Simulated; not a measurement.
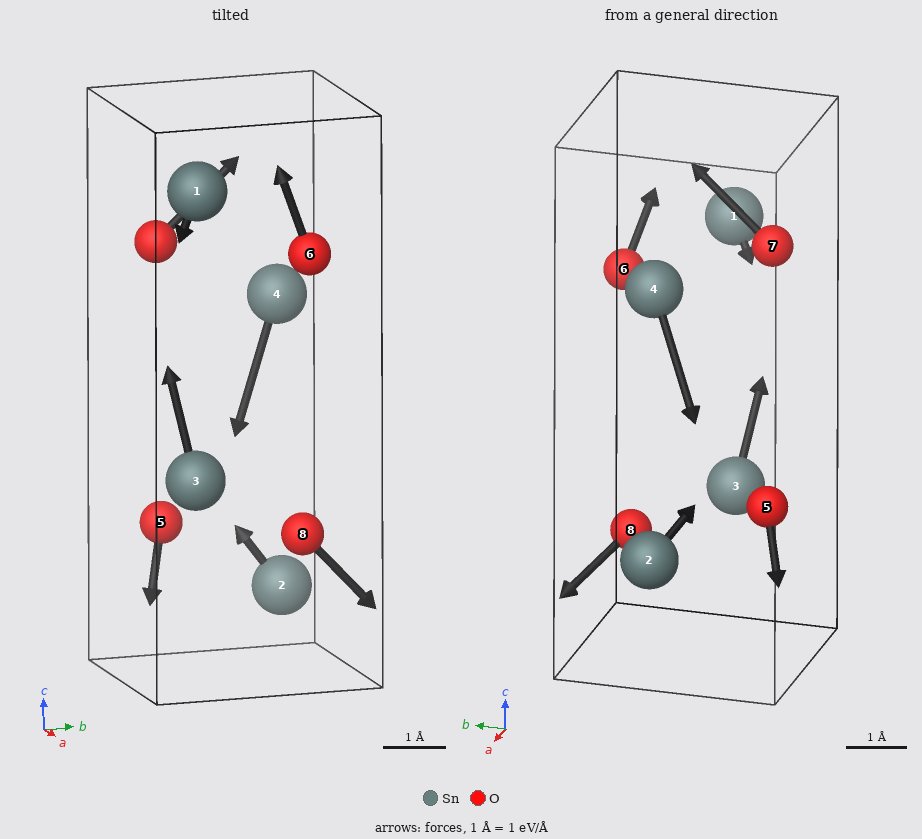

Spheres-only drawing of the structure, looking slightly off an axis and from a general direction. The lines enclose the simulation cell; boundary atoms appear with their images. The arrows are the computed forces on the atoms.

System: SnO. Computational set-up: unnamed code, DFT PBEsol, scalar-relativistic, plane waves, PAW, a cutoff energy of 420 eV, a 10×10×4 k-point grid, Gaussian smearing of 0.15 eV, no spin polarisation.

### Is the structure at a minimum of the energy?

No. The atoms still feel forces of up to about 2 eV/Å, far above a usual threshold of 0.01 to 0.03 eV/Å.

### Where is the maximum force, and how large is it?

Sn4, about 2 eV/Å.

### State the average force for each kind of atom.

Mean magnitudes: about Sn 1.2 eV/Å, O 1.3 eV/Å.

The structure was taken from a structure listed in the Materials Project. The cell was then strained or its atoms displaced on purpose. It was run through an electronic-structure code as a DFT input.

Time and hardware: the PBEsol single point behind this (8 atoms in its input) took 2.2 min of wall time on 2 threads of Intel Xeon at 2.5 GHz (Skylake/Cascade Lake), with a peak memory of 1.1 GiB. The host was shared with other jobs. The program was a development build.
